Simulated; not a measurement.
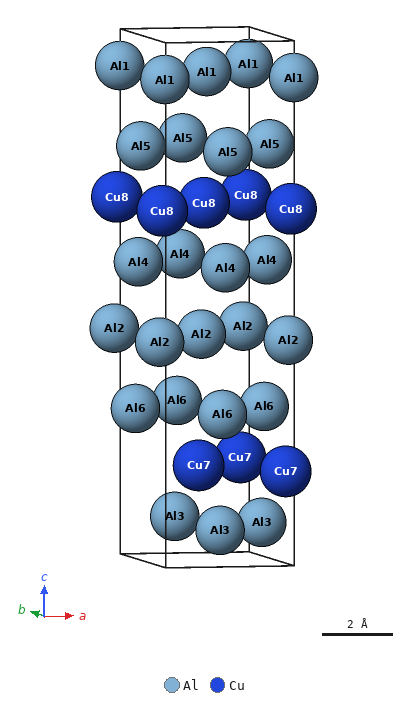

The input geometry (spheres-only view of the cell 2 times as large as that of the calculation, set on its symmetry axes, seen slightly off an axis; atoms are numbered from 1 in the order of the input). An atom can appear more than once, as a periodic image.

Run report: Al3Cu, single-point calculation

Al3Cu (Cm, 8 atoms in the cell), computed with DFT PBEsol, scalar-relativistic, plane waves, PAW, no spin polarisation.

The structure derives from a Materials Project entry. It belongs to a series of runs on one base structure; here: the crystal above the cut slid by 0.0833 of the vector 1 a1 + -1 a2 (3.931 Å). Figures and captions count atoms from 1; the log counts them from 0 in places.

The input
```yaml
crystal:
  lattice:
    - [-2.7796830107, 0.0, 0.0]
    - [0.0, -2.7796830107, 0.0]
    - [-0.2315475948, 0.2315475948, 15.2059142465]
  atoms:
    - { symbol: Al, position: [-0.005818505, 1.005818505, 0.06985] }
    - { symbol: Al, position: [-0.047468505, 1.047468505, 0.56985] }
    - { symbol: Al, position: [0.4225148223, 0.5774851777, 0.9301942105] }
    - { symbol: Al, position: [0.4641648223, 0.5358351777, 0.4301942105] }
    - { symbol: Al, position: [0.4825481677, 0.5174518323, 0.2095057895] }
    - { symbol: Al, position: [0.4408981677, 0.5591018323, 0.7095057895] }
    - { symbol: Cu, position: [-0.068293505, 0.068293505, 0.81985] }
    - { symbol: Cu, position: [-0.026643505, 0.026643505, 0.31985] }
basis:
  ecutwfc: 420
kpoints:
  mp_grid: { grid: [17, 17, 3] }
hamiltonian:
  xc: pbesol
scf:
  occupations: { method: gaussian, width: 0.15 }
output:
  forces: true
  stress: true
  eigenvalues: true
  write_density: true
  write_potential: true
  elf: true
  volumetric_format: npy
```

Launch command:
```bash
dft run input.yaml --threads 2 --pin off --max-ram 5120MiB --backend cpu --events-out ev --progress --plain --runs-dir out
```

What the program printed
```
Engine: dft, aarch64-unknown-linux-gnu
Pseudopotentials: kind: paw
Pseudopotential: Al, paw, valence charge 3, recommended cutoff 420 eV (normal), Al.paw
Pseudopotential: Cu, paw, valence charge 19, recommended cutoff 420 eV (normal), Cu.paw
Functional definition: PBEsol
  exchange = pbesol_x
  correlation = pbesol_c
Crystal: 8 atoms, lattice volume = 117.491 Å³
Basis set: ecut = 420 eV, 2343 PW (Γ), exchange–correlation on 40×40×216 points (8 copies of the dense FFT grid, shifted against one another)
Bands: 36, of which v1, the nominal top of the filled ones, is band 28 counted from 1 (27 counted from 0)
Symmetry: 2 space group operations
Space group: Cm (ITA 8), of the structure as read, at distance tolerance 4.9e-5 Å
k-points: 234 of 867 (time reversal used)
Non-local potential: Al, projectors of the file, l = 0: 2, l = 1: 2, l = 2: 1
Non-local potential: Cu, projectors of the file, l = 0: 3, l = 1: 2, l = 2: 3, l = 3: 1
PAW form: soft (Blöchl's): semilocal exchange-correlation on the pseudo side does not see the compensation charge
PAW frozen core: Al, regenerated for the run's functional, and the local potential with it (the file was generated under x = pbe(κ = 0.804, μ = 0.2195149727645171), c = pbe(β = 0.06672455060314922))
PAW frozen core: Cu, regenerated for the run's functional, and the local potential with it (the file was generated under x = pbe(κ = 0.804, μ = 0.2195149727645171), c = pbe(β = 0.06672455060314922))
PAW one-centre angular grid: Al, 110 points (default); XC on 64 Gauss nodes
PAW one-centre angular grid: Cu, 590 points (default); XC on 64 Gauss nodes
Initial density: superposition of atomic densities (neutral atoms: chi_scale 0, normalization atom), corrected by the library's trained network
Initial wavefunctions: pseudopotential atomic-orbital guess
Functional: x = pbesol(κ = 0.804, μ = 0.12345679012345678), c = pbesol(β = 0.046)
SCF iter   1: F=—  HF=-16325.599292 eV  |F-HF|=—  |Δ(HF+E_count)|=         —  Δρ=8.32e-3  dr2=5.58e-2  ethr=1.77e-3  ⟨swp⟩=7.4  Hψ=39313  notcnv=0
preconditioner: auto → Kerker (q_TF=auto, 2.411 Å⁻¹)  [metal: Δε(μ)=0.007 eV  Ē_g=7.215 eV  σ=0.150 eV  W_gap=0.03  n_scr=26 (ndim 8)  ℏωp=21.7 eV  f_vac=0.000  D(μ)=2.39/eV (n_scr^D=8)]
SCF iter   2: F=—  HF=-16325.589465 eV  |F-HF|=—  |Δ(HF+E_count)|=   9.83e-3  Δρ=1.62e-3  dr2=2.24e-2  ethr=9.97e-5  ⟨swp⟩=2.2  Hψ=14202  notcnv=0  defer=1
SCF iter   3: F=—  HF=-16325.587656 eV  |F-HF|=—  |Δ(HF+E_count)|=   1.81e-3  Δρ=1.20e-3  dr2=1.04e-2  ethr=4.00e-5  ⟨swp⟩=1.0  Hψ=7896  notcnv=0  defer=1
SCF iter   4: F=—  HF=-16325.586068 eV  |F-HF|=—  |Δ(HF+E_count)|=   1.59e-3  Δρ=5.01e-4  dr2=2.66e-4  ethr=1.86e-5  ⟨swp⟩=2.0  Hψ=10041  notcnv=0  defer=1
SCF iter   5: F=—  HF=-16325.586039 eV  |F-HF|=—  |Δ(HF+E_count)|=   2.89e-5  Δρ=7.72e-5  dr2=3.09e-5  ethr=4.76e-7  ⟨swp⟩=2.2  Hψ=10428  notcnv=0  defer=1
SCF iter   6: F=—  HF=-16325.586006 eV  |F-HF|=—  |Δ(HF+E_count)|=   3.28e-5  Δρ=2.84e-5  dr2=7.68e-7  ethr=5.52e-8  ⟨swp⟩=2.1  Hψ=10521  notcnv=0
SCF iter   7: F=—  HF=-16325.586006 eV  |F-HF|=—  |Δ(HF+E_count)|=   1.40e-7  Δρ=3.14e-5  dr2=8.56e-7  ethr=1.79e-10  ⟨swp⟩=12.7  Hψ=65958  notcnv=0
SCF iter   8: F=-16325.586006 eV  HF=-16325.586006 eV  |F-HF|=1.06e-8  |Δ(HF+E_count)|=   1.86e-7  Δρ=3.52e-6  dr2=1.65e-8  ethr=1.79e-10  ⟨swp⟩=6.1  Hψ=49727  notcnv=0
SCF 1 converged in 8 iterations: F = -16325.586006 eV  dr2 = 1.65e-8
  greatest PAW one-centre occupation: 1.000 electrons in one spin orbital (limit 2), on the Cu atom at site 6 (counted from 0), in its partial waves of l = 0
```

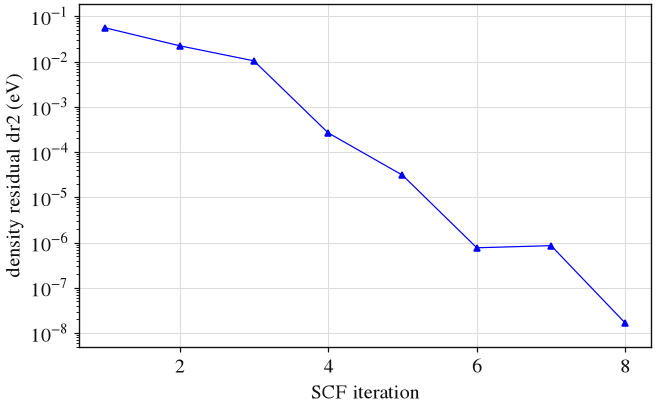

Convergence of the self-consistent field: density residual dr2 against the SCF iteration. The residual falls almost steadily, with no more than small rises.

```
SCF converged after 8 iterations
Free energy (F): -16325.586006 eV
Harris-Foulkes:  -16325.586006 eV  (|F-HF|=1.06e-8)
Internal energy: -16325.558370 eV  (E = F + TS)
E sigma→0 (E₀):  -16325.572188 eV
Entropy (-TS):   -0.027636 eV (-3.455 meV/atom)
Fermi energy:    10.246008 eV
--- Per-component energies (eV) ---
  E_band       = -903.545164
  E_kinetic    = 741.617567
  E_local      = -15123.606007  (includes V_loc(G=0)·N_el)
  E_nonlocal   = 838.945609
  E_hartree    = 6980.365305
  E_xc         = -417.580186
  E_vxc        = -409.826790  (∫ρ·V_xc dr)
  E_paw        = -5976.051428  (= ΣΔE_a)
  E_vpaw       = -911.414171  (= ΣTr[D̂ρ^β])
  E_aug_tail   = 0.000524  (compensation charges beyond the density's cutoff)
  E_ewald      = -3369.776993
  E_core_change = 0.527239  (= ΣΔE_core)
  E_smearing   = -0.027636  (= −TS)
  E_closure    = 0.000000  (closes the sum)
  Σ components = -16325.586006   (vs F -16325.586006, Δ=0.00e0)
--- Forces (eV/Å), atoms counted from 1 ---
  atom   1  Al     0.13557710    -0.13557710     0.17524185
  atom   2  Al    -0.00412805     0.00412805     0.00199230
  atom   3  Al    -0.18556259     0.18556259    -0.16687270
  atom   4  Al     0.00680082    -0.00680082     0.00728647
  atom   5  Al    -0.00009506     0.00009506    -0.01722161
  atom   6  Al     0.00233470    -0.00233470    -0.00729977
  atom   7  Cu     0.02084179    -0.02084179     0.00931498
  atom   8  Cu     0.02423017    -0.02423017    -0.00243906
  max |Σ_I F_I| component: 2.45e-6 eV/Å
--- Stress (GPa, compression-positive) ---
        0.066850      -0.176320       0.660940
       -0.176320       0.066850      -0.660940
        0.660940      -0.660940       0.613949
  P = ⅓ Tr σ = 0.2492 GPa (2.492 kbar)
--- Band table (eV; the first three rows and the last of 234) ---
  k-point 0: bands = ["-103.1361", "-103.1350", "-60.6945", "-60.6932", "-60.6167", "-60.6166", "-60.6156", "-60.6154", "-1.0178", "-0.3775", "-0.3680", "1.3971", "1.6610", "4.2660", "4.5913", "5.6730", "5.6745", "5.7571", "6.5724", "6.5724", "6.5739", "6.5740", "6.6721", "6.9693", "6.9707", "8.3671", "10.6621", "14.2055", "15.7102", "16.5653", "16.5761", "16.8385", "16.8559", "17.3677", "17.4311", "17.4870"]
  k-point 1: bands = ["-103.1361", "-103.1350", "-60.6945", "-60.6932", "-60.6167", "-60.6166", "-60.6156", "-60.6154", "-0.9458", "-0.7303", "0.1240", "0.7536", "2.4237", "3.3964", "5.2918", "5.6730", "5.6745", "5.6751", "6.5724", "6.5724", "6.5739", "6.5740", "6.9313", "6.9693", "6.9707", "7.7322", "11.4946", "13.0092", "16.5667", "16.5744", "16.8750", "16.9045", "17.0169", "17.1029", "17.1758", "17.8110"]
  k-point 2: bands = ["-103.1361", "-103.1349", "-60.6944", "-60.6931", "-60.6173", "-60.6166", "-60.6162", "-60.6154", "-0.9508", "-0.3138", "-0.2993", "1.4568", "1.7286", "4.3227", "4.6305", "5.6856", "5.6872", "5.7767", "6.5282", "6.5758", "6.5774", "6.5781", "6.6879", "6.9517", "6.9531", "8.4615", "10.7076", "14.2690", "15.1546", "15.4010", "15.7163", "16.2170", "16.9010", "17.0679", "17.4826", "17.5211"]
  k-point 233: bands = ["-103.1335", "-103.1324", "-60.6911", "-60.6898", "-60.6354", "-60.6353", "-60.6343", "-60.6341", "4.7875", "4.7906", "5.4897", "5.5037", "5.5257", "5.5404", "6.2862", "6.3044", "7.2846", "7.2956", "7.4741", "7.6287", "7.8488", "8.1036", "8.6485", "9.0194", "9.0683", "9.7376", "9.7499", "9.7751", "10.3283", "10.3662", "10.8865", "10.9836", "11.4826", "11.5043", "11.7244", "12.2345"]
```

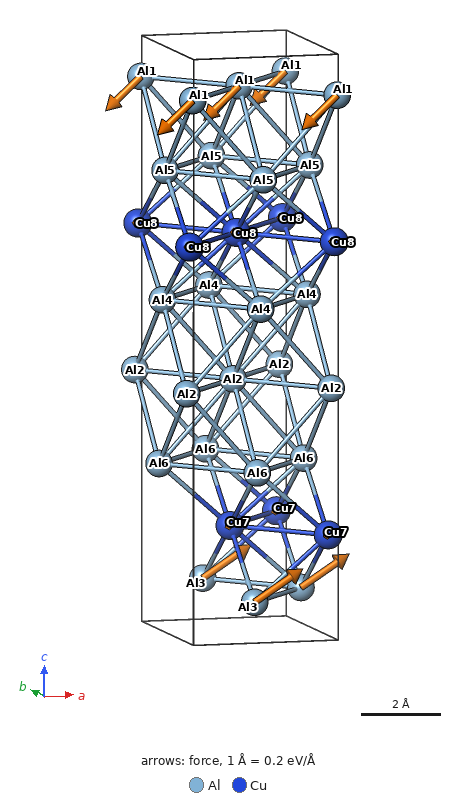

Forces on the atoms as orange arrows (ball-and-stick view of the cell 2 times as large as that of the calculation, set on its symmetry axes, seen slightly off an axis; atoms are numbered from 1 in the order of the input); the smallest are left out. The largest act on Al3 (0.31 eV/Å); Al1 (0.26 eV/Å). The geometry is not a stationary point of this energy.

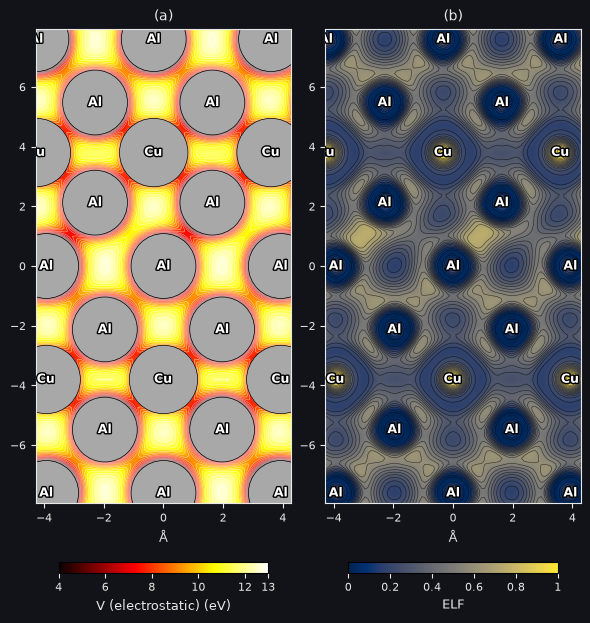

(a) electrostatic potential (local pseudopotential plus Hartree) felt by an electron; (b) electron localisation function on the (010) plane of the conventional cell. Grey discs, where drawn, cover atomic cores. Atoms in the plane: Al and Cu. Al–Cu (2.58 Å): the ELF is about 0.45 at the midpoint, as expected for metallic bonding. Al–Al (2.68 Å): the ELF peaks at about 0.75 between the atoms, as expected for localised, shared-pair bonding. Al–Al (2.89 Å): the ELF is about 0.60 at the midpoint, as expected for metallic bonding. The strong features right at Cu lie inside the PAW spheres (semicore, d or f shells) and say nothing about bonding. Outside the cores the potential energy rises away from the atoms and is highest about 1.9 Å from the nearest atoms; outside the discs it spans about 8 eV, and its zero is arbitrary. In a PAW calculation such maps are meaningful between the atoms, not at the nuclei.

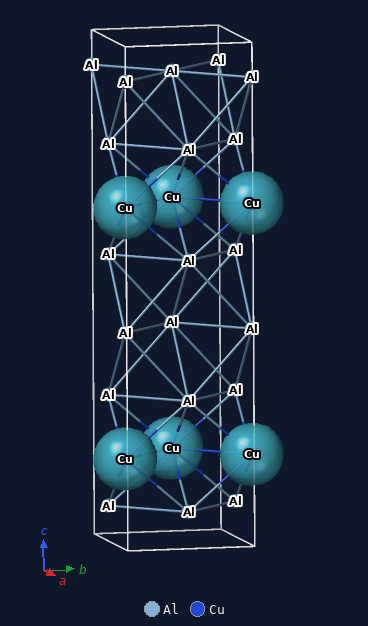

Isosurface of the valence electron density at 0.5 e/Å³ (cyan), seen slightly off an axis. Sticks mark near contacts. The outline is the cell set on symmetry axes. At this value the density breaks into separate islands; it holds about 60 % of the electrons treated as valence (semicore included). It is pinched off along the Al–Cu (2.58 Å), Al–Al (2.68 Å), Cu–Cu (2.78 Å) and Al–Al (2.78 Å) contacts. On the grid the lowest density along these lines, outside the cores, is 0.23 e/Å³ (Al–Cu, 2.58 Å), 0.25 e/Å³ (Al–Al, 2.68 Å), 0.22 e/Å³ (Cu–Cu, 2.78 Å) and 0.22 e/Å³ (Al–Al, 2.78 Å).

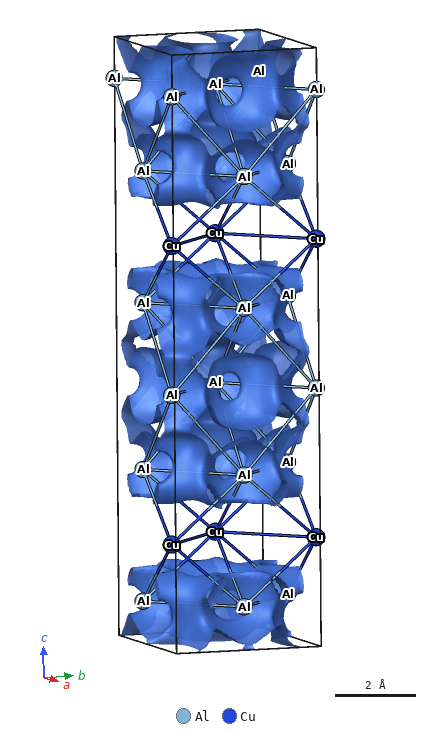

Isosurface of the electron localisation function at 0.55 (blue), seen slightly off an axis. Core shells and regions of very low density are left out. Sticks mark near contacts. The outline is the cell set on symmetry axes. Values along the shortest contacts: Al–Cu (2.58 Å): the ELF is about 0.45 at the midpoint, which marks metallic bonding.

Key numbers

- outcome: converged
- space group (tolerance 0.01 Å): Cm (8)
- electrons treated: 56
- free energy: −16325.5860 eV
- Fermi energy: 10.246 eV
- gap on the k-point mesh: none (metallic)
- pressure: 0.25 GPa
- largest force (length of the vector): 0.311 eV/Å
- hardware: 2 threads of Arm Neoverse V2, 24 GiB of memory available, shared host
- wall time: 74 s (CPU time 2.5 min)
- peak memory: 0.89 GiB
